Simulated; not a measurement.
## Single-point calculation of AlGaAs₂N (part 1 of 2)

- system: AlGaAs₂N (slab, 10 atoms in the cell)
- method: DFT PBE+D3(BJ), scalar-relativistic, plane waves, PAW, PAW set soft_1, no spin polarisation

The structure derives from a Materials Project entry. Figures and captions count atoms from 1; the log counts them from 0 in places.

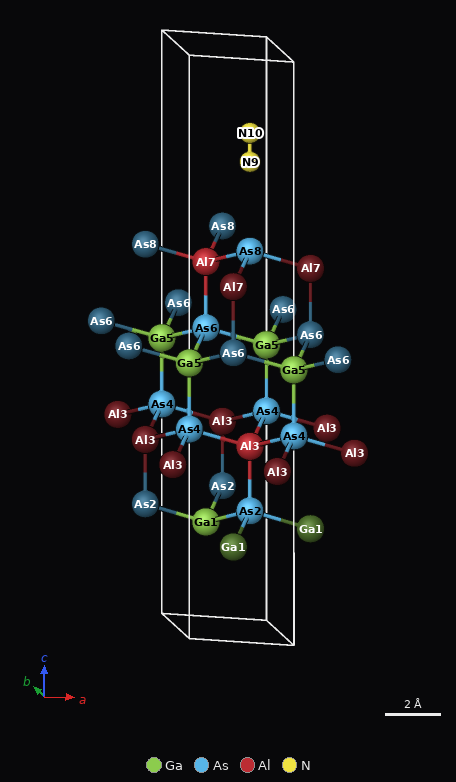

The input geometry (ball-and-stick view of the cell of the calculation, with the vacuum cut short, seen slightly off an axis; neighbours outside the cell are drawn fainter; atoms are numbered from 1 in the order of the input). An atom can appear more than once, as a periodic image.

Results in brief

```json
{"quantity": "outcome", "value": "converged"}
{"quantity": "electrons treated", "value": "102"}
{"quantity": "free energy", "value": "−28837.0289 eV"}
{"quantity": "work function, top face", "value": "5.59 eV"}
{"quantity": "work function, bottom face", "value": "3.65 eV"}
{"quantity": "Fermi energy", "value": "1.043 eV"}
{"quantity": "gap on the k-point mesh", "value": "none (metallic)"}
{"quantity": "work function (upper face)", "value": "5.59 eV"}
{"quantity": "largest force (length of the vector)", "value": "0.599 eV/Å"}
{"quantity": "hardware", "value": "1 thread of Arm Neoverse V2, 24 GiB of memory available, shared host"}
{"quantity": "wall time", "value": "85 s"}
{"quantity": "peak memory", "value": "0.64 GiB"}
```

Notes

Notes on the run: the exchange-correlation potential is rough where the density is thin.

Input file
```yaml
crystal:
  lattice:
    - [4.0106007653, 0.0, 0.0]
    - [-2.0053003827, 3.4732821472, 0.0]
    - [0.0, 0.0, 29.2197891503]
  atoms:
    - { symbol: Ga, position: [0.3333333333, 0.6666666667, 0.1368935272] }
    - { symbol: As, position: [0.6666666667, 0.3333333333, 0.165227081] }
    - { symbol: Al, position: [0.6666666667, 0.3333333333, 0.2491975099] }
    - { symbol: As, position: [0.0, 0.0, 0.2767148897] }
    - { symbol: Ga, position: [0.0, 0.0, 0.3628614076] }
    - { symbol: As, position: [0.3333333333, 0.6666666667, 0.3899648395] }
    - { symbol: Al, position: [0.3333333333, 0.6666666667, 0.4762342211] }
    - { symbol: As, position: [0.6666666667, 0.3333333333, 0.503760964] }
    - { symbol: "N", position: [0.6666666667, 0.3333333333, 0.6201204621] }
    - { symbol: "N", position: [0.6666666667, 0.3333333333, 0.6577661821] }
basis:
  ecutwfc: 420
kpoints:
  mp_grid: { grid: [9, 9, 1] }
hamiltonian:
  xc: pbe
  pseudopotentials: { kind: paw, paw: { folder: soft_1 } }
  dispersion: d3bj
scf:
  occupations: { method: gaussian, width: 0.05 }
output:
  forces: true
  eigenvalues: true
  write_density: true
  write_potential: true
  elf: true
  volumetric_format: npy
efield:
  axis: 3
  dipole_correction: true
  ramp_width: 0.04
```

Launch command:
```bash
dft run input.yaml --threads 1 --pin off --max-ram 3072MiB --backend cpu --events-out ev --progress --plain --runs-dir out
```

The program's output
```
Engine: dft, aarch64-unknown-linux-gnu
Pseudopotentials: kind: paw
Pseudopotential: Ga, paw, valence charge 13, recommended cutoff 420 eV (normal), [file]
Pseudopotential: As, paw, valence charge 15, recommended cutoff 420 eV (normal), [file]
Pseudopotential: Al, paw, valence charge 3, recommended cutoff 420 eV (normal), [file]
Pseudopotential: N, paw, valence charge 5, recommended cutoff 420 eV (normal), [file]
Functional definition: PBE
  parameter kappa = 0.804
  parameter beta = 0.06672455060314922
  exchange = pbe_x(kappa = kappa, mu = beta*pi^2/3)
  correlation = pbe_c(beta = beta)
Crystal: 10 atoms, lattice volume = 407.030 Å³
Basis set: ecut = 420 eV, 8005 PW (Γ), exchange–correlation on 54×54×400 points (8 copies of the dense FFT grid, shifted against one another)
Bands: 62, of which v1, the nominal top of the filled ones, is band 51 counted from 1 (50 counted from 0)
Symmetry: 6 space group operations
Space group: P3m1 (ITA 156), of the structure as read, at distance tolerance 7.4e-5 Å
k-points: 12 of 81 (time reversal used)
Non-local potential: Ga, projectors of the file, l = 0: 2, l = 1: 2, l = 2: 3, l = 3: 1
Non-local potential: As, projectors of the file, l = 0: 2, l = 1: 2, l = 2: 3, l = 3: 1
Non-local potential: Al, projectors of the file, l = 0: 2, l = 1: 2, l = 2: 1
Non-local potential: N, projectors of the file, l = 0: 2, l = 1: 2, l = 2: 1
PAW form: soft (Blöchl's): semilocal exchange-correlation on the pseudo side does not see the compensation charge
PAW one-centre angular grid: Ga, 590 points (default); XC on 64 Gauss nodes
PAW one-centre angular grid: As, 590 points (default); XC on 64 Gauss nodes
PAW one-centre angular grid: Al, 110 points (default); XC on 64 Gauss nodes
PAW one-centre angular grid: N, 110 points (default); XC on 64 Gauss nodes
Initial wavefunctions: pseudopotential atomic-orbital guess
Functional: x = pbe(κ = 0.804, μ = 0.2195149727645171), c = pbe(β = 0.06672455060314922)
SCF iter   1: F=—  HF=-28839.559575 eV  |F-HF|=—  |Δ(HF+E_count)|=         —  Δρ=4.11e-2  dr2=2.09e1  ethr=3.10e-3  p=-0.000 e·Å  D=-1.68e-7 V/Å  ΔV_dip=0.00 eV  dr2_dipole=1.08e1  V_vac-E_F(+/−)=6.10/6.10 eV  ⟨swp⟩=6.9  Hψ=3142  notcnv=0  defer=5
efield: sawtooth ramp at fractional position 0.8773 (placed from the atoms, in the widest stretch of the axis that holds none; the zero of the levels goes with the place), width 0.0400; the density the first Hamiltonian is built on has a dipole p = -0.000 e·Å; the dipole correction subtracts the counter field D = -1.68e-7 V/Å, which shifts the + side's vacuum level by +0.00 eV against the − side's; the planar-averaged density in the ramp window peaks in size at 5.6e-6 e/Å³
preconditioner: auto → Resta (q_TF=auto, 2.166 Å⁻¹)  ε∞=2.5  [insulator: Δε(μ)=1.270 eV  Ē_g=11.514 eV  σ=0.050 eV  W_gap=1.00  n_scr=86 (ndim 8)  ℏωp=14.3 eV  f_vac=0.434  D(μ)=0.00/eV (n_scr^D=0)  ε∞_Penn≈2.5  vacuum switching on, ρ_ref=9.6e-3 e/Å³]
SCF iter   2: F=—  HF=-28924.201893 eV  |F-HF|=—  |Δ(HF+E_count)|=    8.46e1  Δρ=1.48e-1  dr2=6.00e3  ethr=3.10e-3  p=-1.437 e·Å  D=-6.39e-1 V/Å  ΔV_dip=18.67 eV  dr2_dipole=7.29e3  V_vac-E_F(+/−)=14.00/-4.68 eV  ⟨swp⟩=20.2  Hψ=6413  notcnv=0  defer=45  recentre
preconditioner: auto → LDOS  [insulator: Δε(μ)=0.156 eV  Ē_g=9.559 eV  σ=0.050 eV  W_gap=0.78  n_scr=86 (ndim 8)  ℏωp=13.0 eV  f_vac=0.440  D(μ)=3.09/eV (n_scr^D=10)  ε∞_Penn≈2.9  β→1.0]
SCF iter   3: F=—  HF=-28839.371180 eV  |F-HF|=—  |Δ(HF+E_count)|=    8.48e1  Δρ=3.93e-2  dr2=2.00e1  ethr=3.10e-3  p=0.019 e·Å  D=8.35e-3 V/Å  ΔV_dip=-0.24 eV  dr2_dipole=1.08e1  V_vac-E_F(+/−)=5.83/6.08 eV  ⟨swp⟩=8.8  Hψ=3246  notcnv=0  defer=45
SCF iter   4: F=—  HF=-28838.819921 eV  |F-HF|=—  |Δ(HF+E_count)|=   5.51e-1  Δρ=3.74e-2  dr2=1.67e1  ethr=3.10e-3  p=-0.025 e·Å  D=-1.11e-2 V/Å  ΔV_dip=0.32 eV  dr2_dipole=8.81e0  V_vac-E_F(+/−)=6.08/5.76 eV  ⟨swp⟩=3.8  Hψ=928  notcnv=0  defer=51
SCF iter   5: F=—  HF=-28838.878926 eV  |F-HF|=—  |Δ(HF+E_count)|=   5.90e-2  Δρ=3.39e-2  dr2=6.09e1  ethr=3.10e-3  p=-0.211 e·Å  D=-9.40e-2 V/Å  ΔV_dip=2.75 eV  dr2_dipole=3.92e1  V_vac-E_F(+/−)=6.71/3.96 eV  ⟨swp⟩=6.5  Hψ=1667  notcnv=0  defer=45  recentre
SCF iter   6: F=—  HF=-28838.297850 eV  |F-HF|=—  |Δ(HF+E_count)|=   5.81e-1  Δρ=3.42e-2  dr2=1.28e1  ethr=3.10e-3  p=-0.058 e·Å  D=-2.56e-2 V/Å  ΔV_dip=0.75 eV  dr2_dipole=6.64e0  V_vac-E_F(+/−)=6.13/5.39 eV  ⟨swp⟩=5.1  Hψ=1117  notcnv=0  defer=41
SCF iter   7: F=—  HF=-28838.025476 eV  |F-HF|=—  |Δ(HF+E_count)|=   2.72e-1  Δρ=2.81e-2  dr2=4.64e1  ethr=3.10e-3  p=-0.187 e·Å  D=-8.30e-2 V/Å  ΔV_dip=2.43 eV  dr2_dipole=2.96e1  V_vac-E_F(+/−)=6.14/3.73 eV  ⟨swp⟩=4.1  Hψ=1225  notcnv=0  defer=46  recentre
SCF iter   8: F=—  HF=-28837.601972 eV  |F-HF|=—  |Δ(HF+E_count)|=   4.24e-1  Δρ=2.59e-2  dr2=2.70e0  ethr=3.10e-3  p=-0.082 e·Å  D=-3.65e-2 V/Å  ΔV_dip=1.07 eV  dr2_dipole=6.16e-1  V_vac-E_F(+/−)=5.67/4.63 eV  ⟨swp⟩=4.2  Hψ=917  notcnv=0  defer=40
SCF iter   9: F=—  HF=-28843.580949 eV  |F-HF|=—  |Δ(HF+E_count)|=    5.98e0  Δρ=3.63e-2  dr2=3.06e2  ethr=2.65e-3  p=-0.347 e·Å  D=-1.54e-1 V/Å  ΔV_dip=4.50 eV  dr2_dipole=2.02e2  V_vac-E_F(+/−)=5.65/1.18 eV  ⟨swp⟩=6.3  Hψ=1726  notcnv=0  defer=42  recentre
SCF iter  10: F=—  HF=-28842.251685 eV  |F-HF|=—  |Δ(HF+E_count)|=    1.33e0  Δρ=3.28e-2  dr2=2.30e2  ethr=2.65e-3  p=-0.297 e·Å  D=-1.32e-1 V/Å  ΔV_dip=3.85 eV  dr2_dipole=1.51e2  V_vac-E_F(+/−)=5.46/1.64 eV  ⟨swp⟩=3.1  Hψ=986  notcnv=0  defer=43
SCF iter  11: F=—  HF=-28838.002100 eV  |F-HF|=—  |Δ(HF+E_count)|=    4.25e0  Δρ=2.33e-2  dr2=5.07e1  ethr=2.65e-3  p=-0.054 e·Å  D=-2.40e-2 V/Å  ΔV_dip=0.70 eV  dr2_dipole=3.20e1  V_vac-E_F(+/−)=4.66/4.01 eV  ⟨swp⟩=5.6  Hψ=1880  notcnv=0  defer=45
SCF iter  12: F=—  HF=-28837.216735 eV  |F-HF|=—  |Δ(HF+E_count)|=   7.85e-1  Δρ=1.46e-2  dr2=1.18e1  ethr=2.65e-3  p=-0.009 e·Å  D=-4.16e-3 V/Å  ΔV_dip=0.12 eV  dr2_dipole=6.86e0  V_vac-E_F(+/−)=4.56/4.46 eV  ⟨swp⟩=3.7  Hψ=953  notcnv=0  defer=43
SCF iter  13: F=—  HF=-28837.068533 eV  |F-HF|=—  |Δ(HF+E_count)|=   1.48e-1  Δρ=5.54e-3  dr2=4.01e-1  ethr=2.65e-3  p=-0.126 e·Å  D=-5.62e-2 V/Å  ΔV_dip=1.64 eV  dr2_dipole=1.43e-1  V_vac-E_F(+/−)=4.96/3.31 eV  ⟨swp⟩=3.0  Hψ=850  notcnv=0  defer=43
SCF iter  14: F=—  HF=-28837.092083 eV  |F-HF|=—  |Δ(HF+E_count)|=   2.35e-2  Δρ=6.95e-3  dr2=3.90e0  ethr=3.93e-4  p=-0.117 e·Å  D=-5.22e-2 V/Å  ΔV_dip=1.52 eV  dr2_dipole=2.88e0  V_vac-E_F(+/−)=4.82/3.29 eV  ⟨swp⟩=4.8  Hψ=1421  notcnv=0  defer=37  recentre
SCF iter  15: F=—  HF=-28837.034853 eV  |F-HF|=—  |Δ(HF+E_count)|=   5.72e-2  Δρ=1.62e-3  dr2=4.35e-1  ethr=3.93e-4  p=-0.124 e·Å  D=-5.49e-2 V/Å  ΔV_dip=1.60 eV  dr2_dipole=3.11e-1  V_vac-E_F(+/−)=5.34/3.74 eV  ⟨swp⟩=4.1  Hψ=890  notcnv=0  defer=37
SCF iter  16: F=—  HF=-28837.037584 eV  |F-HF|=—  |Δ(HF+E_count)|=   2.73e-3  Δρ=3.58e-3  dr2=1.42e0  ethr=3.93e-4  p=-0.137 e·Å  D=-6.10e-2 V/Å  ΔV_dip=1.78 eV  dr2_dipole=9.27e-1  V_vac-E_F(+/−)=5.44/3.66 eV  ⟨swp⟩=3.4  Hψ=935  notcnv=0  defer=32  recentre
SCF iter  17: F=—  HF=-28837.034229 eV  |F-HF|=—  |Δ(HF+E_count)|=   3.36e-3  Δρ=2.25e-3  dr2=7.95e-1  ethr=3.93e-4  p=-0.143 e·Å  D=-6.36e-2 V/Å  ΔV_dip=1.86 eV  dr2_dipole=5.34e-1  V_vac-E_F(+/−)=5.51/3.65 eV  ⟨swp⟩=2.6  Hψ=763  notcnv=0  defer=32
SCF iter  18: F=—  HF=-28837.029731 eV  |F-HF|=—  |Δ(HF+E_count)|=   4.50e-3  Δρ=9.45e-4  dr2=1.34e-1  ethr=3.93e-4  p=-0.151 e·Å  D=-6.71e-2 V/Å  ΔV_dip=1.96 eV  dr2_dipole=9.07e-2  V_vac-E_F(+/−)=5.58/3.62 eV  ⟨swp⟩=1.4  Hψ=716  notcnv=0  defer=32
SCF iter  19: F=—  HF=-28837.029009 eV  |F-HF|=—  |Δ(HF+E_count)|=   7.22e-4  Δρ=1.80e-4  dr2=2.58e-3  ethr=1.32e-4  p=-0.149 e·Å  D=-6.64e-2 V/Å  ΔV_dip=1.94 eV  dr2_dipole=1.76e-3  V_vac-E_F(+/−)=5.57/3.63 eV  ⟨swp⟩=1.2  Hψ=710  notcnv=0  defer=32
SCF iter  20: F=—  HF=-28837.028964 eV  |F-HF|=—  |Δ(HF+E_count)|=   4.58e-5  Δρ=6.16e-5  dr2=4.57e-5  ethr=2.53e-6  p=-0.150 e·Å  D=-6.67e-2 V/Å  ΔV_dip=1.95 eV  dr2_dipole=3.67e-6  V_vac-E_F(+/−)=5.58/3.64 eV  ⟨swp⟩=2.0  Hψ=735  notcnv=0  defer=32
SCF iter  21: F=—  HF=-28837.028923 eV  |F-HF|=—  |Δ(HF+E_count)|=   4.06e-5  Δρ=4.99e-5  dr2=1.83e-4  ethr=4.48e-8  p=-0.150 e·Å  D=-6.68e-2 V/Å  ΔV_dip=1.95 eV  dr2_dipole=1.39e-4  V_vac-E_F(+/−)=5.59/3.64 eV  ⟨swp⟩=2.0  Hψ=1016  notcnv=0  defer=33
SCF iter  22: F=—  HF=-28837.028923 eV  |F-HF|=—  |Δ(HF+E_count)|=   2.77e-7  Δρ=4.21e-5  dr2=1.45e-4  ethr=4.48e-8  p=-0.150 e·Å  D=-6.67e-2 V/Å  ΔV_dip=1.95 eV  dr2_dipole=9.73e-5  V_vac-E_F(+/−)=5.59/3.64 eV  ⟨swp⟩=1.2  Hψ=711  notcnv=0  defer=33
SCF iter  23: F=—  HF=-28837.028922 eV  |F-HF|=—  |Δ(HF+E_count)|=   1.57e-6  Δρ=1.44e-5  dr2=4.72e-6  ethr=4.48e-8  p=-0.150 e·Å  D=-6.66e-2 V/Å  ΔV_dip=1.95 eV  dr2_dipole=2.85e-8  V_vac-E_F(+/−)=5.59/3.64 eV  ⟨swp⟩=1.0  Hψ=707  notcnv=0  defer=33
SCF iter  24: F=—  HF=-28837.028921 eV  |F-HF|=—  |Δ(HF+E_count)|=   4.10e-7  Δρ=7.96e-6  dr2=3.00e-6  ethr=4.63e-9  p=-0.150 e·Å  D=-6.66e-2 V/Å  ΔV_dip=1.95 eV  dr2_dipole=3.55e-7  V_vac-E_F(+/−)=5.59/3.64 eV  ⟨swp⟩=1.9  Hψ=762  notcnv=0  defer=33
SCF iter  25: F=—  HF=-28837.028921 eV  |F-HF|=—  |Δ(HF+E_count)|=   1.33e-7  Δρ=4.29e-6  dr2=4.39e-7  ethr=2.94e-9  p=-0.150 e·Å  D=-6.66e-2 V/Å  ΔV_dip=1.95 eV  dr2_dipole=3.31e-9  V_vac-E_F(+/−)=5.59/3.65 eV  ⟨swp⟩=1.8  Hψ=775  notcnv=0  defer=33
SCF iter  26: F=—  HF=-28837.028921 eV  |F-HF|=—  |Δ(HF+E_count)|=   2.52e-8  Δρ=2.77e-6  dr2=1.30e-7  ethr=4.31e-10  p=-0.150 e·Å  D=-6.65e-2 V/Å  ΔV_dip=1.94 eV  dr2_dipole=1.34e-9  V_vac-E_F(+/−)=5.59/3.65 eV  ⟨swp⟩=2.0  Hψ=892  notcnv=0  defer=34
SCF iter  27: F=-28837.028921 eV  HF=-28837.028921 eV  |F-HF|=4.73e-8  |Δ(HF+E_count)|=   9.83e-9  Δρ=1.91e-6  dr2=6.33e-8  ethr=9.80e-11  p=-0.150 e·Å  D=-6.66e-2 V/Å  ΔV_dip=1.94 eV  dr2_dipole=2.69e-9  V_vac-E_F(+/−)=5.59/3.65 eV  ⟨swp⟩=22.3  Hψ=6107  notcnv=0
SCF 1 converged in 27 iterations: F = -28837.028921 eV  dr2 = 6.33e-8
  greatest PAW one-centre occupation: 0.999 electrons in one spin orbital (limit 2), on the As atom at site 7 (counted from 0), in its partial waves of l = 2
```
